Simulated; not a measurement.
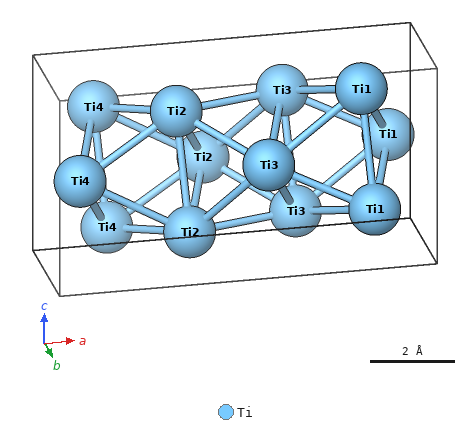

*The structure as given in the input (ball-and-stick view of the cell 2 times as large as that of the calculation, set on its symmetry axes, seen at an oblique angle; atoms are numbered from 1 in the order of the input).*

**Single-point calculation of Ti**

- system: Ti (4 atoms in the cell)
- method: DFT PBE, scalar-relativistic, plane waves, PAW, PAW set soft_1, no spin polarisation

The structure derives from an entry of the Crystallography Open Database. Figures and captions count atoms from 1; the log counts them from 0 in places.

## Input file
```yaml
crystal:
  lattice:
    - [2.9382568836, 0.0, 0.0]
    - [-1.4691284418, 2.544605104, 0.0]
    - [0.0, 0.0, 9.3011146031]
  atoms:
    - { symbol: Ti, position: [0.2649254276, 0.6666666667, 0.125] }
    - { symbol: Ti, position: [0.4017412391, 0.6666666667, 0.625] }
    - { symbol: Ti, position: [0.6666666667, 0.3333333333, 0.375] }
    - { symbol: Ti, position: [0.6666666667, 0.3333333333, 0.875] }
basis:
  ecutwfc: 520.0
kpoints:
  mp_grid: { grid: [18, 18, 6] }
hamiltonian:
  xc: pbe
  pseudopotentials: { kind: paw, paw: { folder: soft_1 } }
scf:
  occupations: { method: gaussian, width: 0.15 }
output:
  forces: true
  stress: true
  eigenvalues: true
  write_density: true
  write_potential: true
  elf: true
  volumetric_format: npy
```

Hardware: 4 threads of Arm Neoverse V1, 24 GiB of memory available, shared host.

Command:
```bash
dft run input.yaml --threads 4 --pin off --max-ram 8192MiB --backend cpu --events-out ev --progress --plain --runs-dir out
```

## Log
```
Engine: dft, aarch64-unknown-linux-gnu
Pseudopotentials: kind: paw
Pseudopotential: Ti, paw, valence charge 12, recommended cutoff 420 eV (normal), [file]
Functional definition: PBE
  parameter kappa = 0.804
  parameter beta = 0.06672455060314922
  exchange = pbe_x(kappa = kappa, mu = beta*pi^2/3)
  correlation = pbe_c(beta = beta)
Crystal: 4 atoms, lattice volume = 69.542 Å³
Basis set: ecut = 520 eV, 1919 PW (Γ), exchange–correlation on 48×48×144 points (8 copies of the dense FFT grid, shifted against one another)
Bands: 29, of which v1, the nominal top of the filled ones, is band 24 counted from 1 (23 counted from 0)
Symmetry: 4 space group operations
Space group: Ama2 (ITA 40), of the structure as read, at distance tolerance 4.1e-5 Å
k-points: 364 of 1944 (time reversal used)
Non-local potential: Ti, projectors of the file, l = 0: 3, l = 1: 2, l = 2: 3, l = 3: 1
PAW form: soft (Blöchl's): semilocal exchange-correlation on the pseudo side does not see the compensation charge
PAW one-centre angular grid: Ti, 590 points (default); XC on 64 Gauss nodes
Initial density: superposition of atomic densities (chi_scale 0.1, normalization cell)
Initial wavefunctions: pseudopotential atomic-orbital guess
Functional: x = pbe(κ = 0.804, μ = 0.2195149727645171), c = pbe(β = 0.06672455060314922)
SCF iter   1: F=—  HF=-9999.402772 eV  |F-HF|=—  |Δ(HF+E_count)|=         —  Δρ=5.77e-2  dr2=2.43e0  ethr=3.10e-3  ⟨swp⟩=3.8  Hψ=34454  notcnv=0
preconditioner: auto → Kerker (q_TF=auto, 2.565 Å⁻¹)  [metal: Δε(μ)=0.008 eV  Ē_g=2.602 eV  σ=0.150 eV  W_gap=0.03  n_scr=24 (ndim 8)  ℏωp=17.8 eV  f_vac=0.000  D(μ)=3.78/eV (n_scr^D=38)]
SCF iter   2: F=—  HF=-9998.787012 eV  |F-HF|=—  |Δ(HF+E_count)|=   6.16e-1  Δρ=2.61e-2  dr2=5.26e-1  ethr=3.10e-3  ⟨swp⟩=2.3  Hψ=18537  notcnv=0  defer=9
SCF iter   3: F=—  HF=-9998.641719 eV  |F-HF|=—  |Δ(HF+E_count)|=   1.45e-1  Δρ=5.49e-3  dr2=1.58e-2  ethr=1.09e-3  ⟨swp⟩=2.1  Hψ=15152  notcnv=0  defer=9
SCF iter   4: F=—  HF=-9998.642365 eV  |F-HF|=—  |Δ(HF+E_count)|=   6.45e-4  Δρ=8.86e-4  dr2=3.86e-4  ethr=3.30e-5  ⟨swp⟩=2.1  Hψ=14967  notcnv=0  defer=9
SCF iter   5: F=—  HF=-9998.642393 eV  |F-HF|=—  |Δ(HF+E_count)|=   2.84e-5  Δρ=1.31e-4  dr2=1.14e-5  ethr=8.04e-7  ⟨swp⟩=2.2  Hψ=17171  notcnv=0  defer=9
SCF iter   6: F=—  HF=-9998.642369 eV  |F-HF|=—  |Δ(HF+E_count)|=   2.40e-5  Δρ=4.45e-5  dr2=1.24e-6  ethr=2.37e-8  ⟨swp⟩=2.0  Hψ=13242  notcnv=0  defer=9
SCF iter   7: F=-9998.642369 eV  HF=-9998.642369 eV  |F-HF|=1.72e-8  |Δ(HF+E_count)|=   2.08e-7  Δρ=8.32e-6  dr2=5.33e-8  ethr=2.08e-10  ⟨swp⟩=6.0  Hψ=63334  notcnv=0
the search or the solves at the SCF's close seem to have found levels that the self-consistency loop had missed (the run counts 3). By its estimate they hold under 1e-12 electrons; where the run keeps them, the occupations were computed again with them
SCF 1 converged in 7 iterations: F = -9998.642369 eV  dr2 = 5.33e-8
  greatest PAW one-centre occupation: 0.999 electrons in one spin orbital (limit 2), on the Ti atom at site 3 (counted from 0), in its partial waves of l = 0
SCF converged after 7 iterations
Free energy (F): -9998.642369 eV
Harris-Foulkes:  -9998.642369 eV  (|F-HF|=1.72e-8)
Internal energy: -9998.592018 eV  (E = F + TS)
E sigma→0 (E₀):  -9998.617193 eV
Entropy (-TS):   -0.050351 eV (-12.588 meV/atom)
Fermi energy:    13.240832 eV
--- Per-component energies (eV) ---
  E_band       = -634.643638
  E_kinetic    = 1124.605831
  E_local      = -3497.449237  (includes V_loc(G=0)·N_el)
  E_nonlocal   = 241.998866
  E_hartree    = 1386.903159
  E_xc         = -464.599253
  E_vxc        = -581.761128  (∫ρ·V_xc dr)
  E_paw        = -4168.774436  (= ΣΔE_a)
  E_vpaw       = -695.839423  (= ΣTr[D̂ρ^β])
  E_aug_tail   = -0.000111  (compensation charges beyond the density's cutoff)
  E_ewald      = -4621.276836
  E_smearing   = -0.050351  (= −TS)
  E_closure    = 0.000000  (closes the sum)
  Σ components = -9998.642369   (vs F -9998.642369, Δ=0.00e0)
--- Forces (eV/Å), atoms counted from 1 ---
  atom   1  Ti     0.30611181     0.01901463     0.00000000
  atom   2  Ti    -0.30611181     0.01901463     0.00000000
  atom   3  Ti     0.00000000    -0.01901460     0.00000000
  atom   4  Ti     0.00000000    -0.01901460     0.00000000
  max |Σ_I F_I| component: 7.23e-8 eV/Å
--- Stress (GPa, compression-positive) ---
       -0.022882       0.000000       0.000000
        0.000000      -0.484385       0.000000
        0.000000       0.000000       0.269345
  P = ⅓ Tr σ = -0.0793 GPa (-0.793 kbar)
--- Band table (eV; the first three rows and the last of 364) ---
  k-point 0: bands = ["-43.5312", "-43.4667", "-43.4534", "-43.3880", "-20.1422", "-19.7903", "-19.7761", "-19.5027", "-19.4989", "-19.4661", "-19.4554", "-19.4463", "-19.4454", "-19.3957", "-19.3915", "-19.3914", "7.0985", "8.9452", "8.9532", "10.6128", "13.2948", "13.3411", "13.7904", "13.9576", "13.9591", "13.9907", "14.0493", "14.0512", "14.1280"]
  k-point 1: bands = ["-43.5288", "-43.4796", "-43.4404", "-43.3904", "-20.1302", "-19.8776", "-19.6880", "-19.5018", "-19.4984", "-19.4689", "-19.4606", "-19.4460", "-19.4411", "-19.4074", "-19.3917", "-19.3903", "7.1572", "8.4465", "9.4575", "10.5826", "13.2316", "13.4671", "13.7880", "13.8997", "13.9431", "13.9911", "14.0299", "14.0524", "14.0950"]
  k-point 2: bands = ["-43.5218", "-43.4962", "-43.4237", "-43.3976", "-20.0949", "-19.9644", "-19.5993", "-19.4997", "-19.4975", "-19.4789", "-19.4667", "-19.4579", "-19.4346", "-19.4249", "-19.3922", "-19.3911", "7.3312", "7.9916", "9.9143", "10.4773", "13.2568", "13.6294", "13.6732", "13.8041", "13.8814", "13.9417", "14.0137", "14.0297", "14.1714"]
  k-point 363: bands = ["-43.4113", "-43.4080", "-43.3681", "-43.3648", "-19.9629", "-19.9502", "-19.9041", "-19.8888", "-19.7489", "-19.7242", "-19.6833", "-19.6622", "-19.5879", "-19.5751", "-19.5159", "-19.5024", "11.0211", "11.0529", "11.5105", "11.5769", "12.0894", "12.1255", "12.4511", "12.4974", "13.3492", "13.3611", "13.5994", "13.7218", "14.4381"]
```

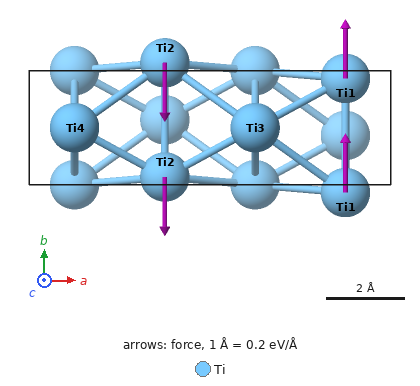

*Forces on the atoms as pink arrows (ball-and-stick view of the cell 2 times as large as that of the calculation, set on its symmetry axes, along the c axis; atoms are numbered from 1 in the order of the input); the smallest are left out.*

The largest act on Ti1, Ti2 (0.31 eV/Å). The geometry is not a stationary point of this energy.

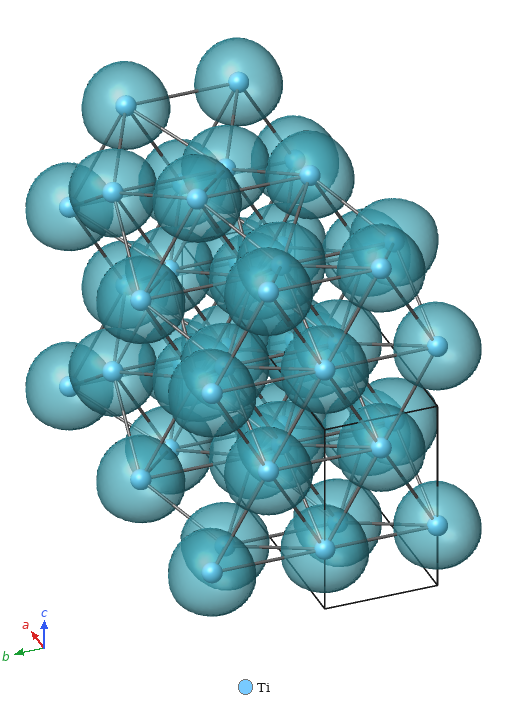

*Isosurface of the valence pseudo-density at 0.3 e/Å³ (cyan), seen at an oblique angle. Sticks mark near contacts. The outline is the cell set on symmetry axes.*

At this value the density breaks into separate islands; it holds about 80 % of the electrons treated as valence (semicore included). It is pinched off along the Ti–Ti (2.78 Å), Ti–Ti (2.89 Å), Ti–Ti (2.94 Å) and Ti–Ti (2.99 Å) contacts. On the grid the lowest density along these lines, outside the cores, is 0.2 e/Å³ (Ti–Ti, 2.78 Å), 0.19 e/Å³ (Ti–Ti, 2.89 Å), 0.18 e/Å³ (Ti–Ti, 2.94 Å) and 0.18 e/Å³ (Ti–Ti, 2.99 Å). In a PAW calculation such maps are meaningful between the atoms, not at the nuclei.

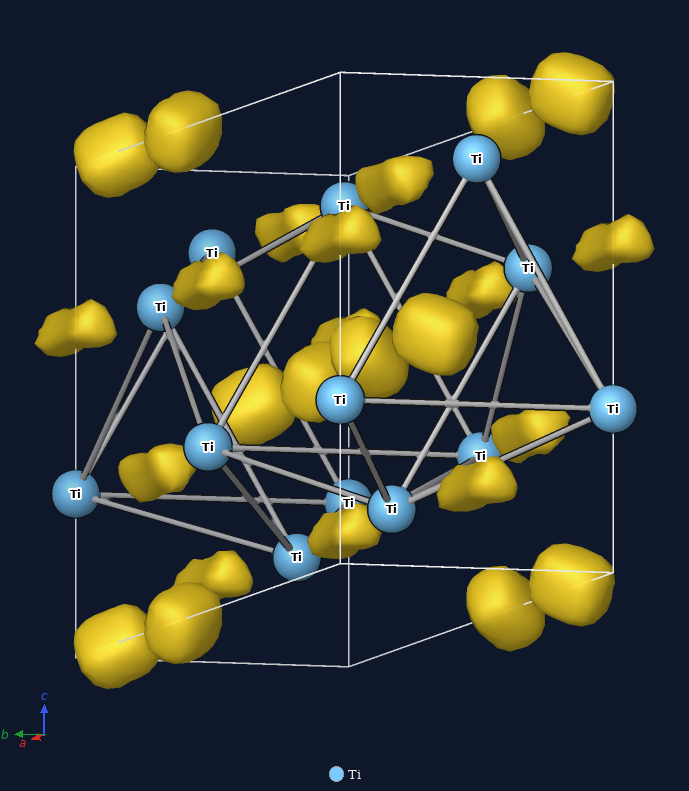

*Isosurface of the electron localisation function at 0.65 (yellow), seen at an oblique angle. Only the valence region is drawn (cores and ρ < 0.01 e/Å³ removed). Sticks mark near contacts. The outline is the cell set on symmetry axes.*

Values along the shortest contacts: Ti–Ti (2.78 Å): the ELF is about 0.15 at the midpoint (no shared electron pair). Ti–Ti (2.89 Å): the ELF is about 0.20 at the midpoint (no shared electron pair).

## Key numbers

| quantity | value |
| --- | --- |
| outcome | converged |
| space group (tolerance 0.01 Å) | Ama2 (40) |
| electrons treated | 48 |
| free energy | −9998.6424 eV |
| Fermi energy | 13.241 eV |
| gap on the k-point mesh | none (metallic) |
| pressure | −0.08 GPa |
| largest force (length of the vector) | 0.307 eV/Å |
| wall time | 26 s (CPU time 1.7 min) |
| peak memory | 0.96 GiB |
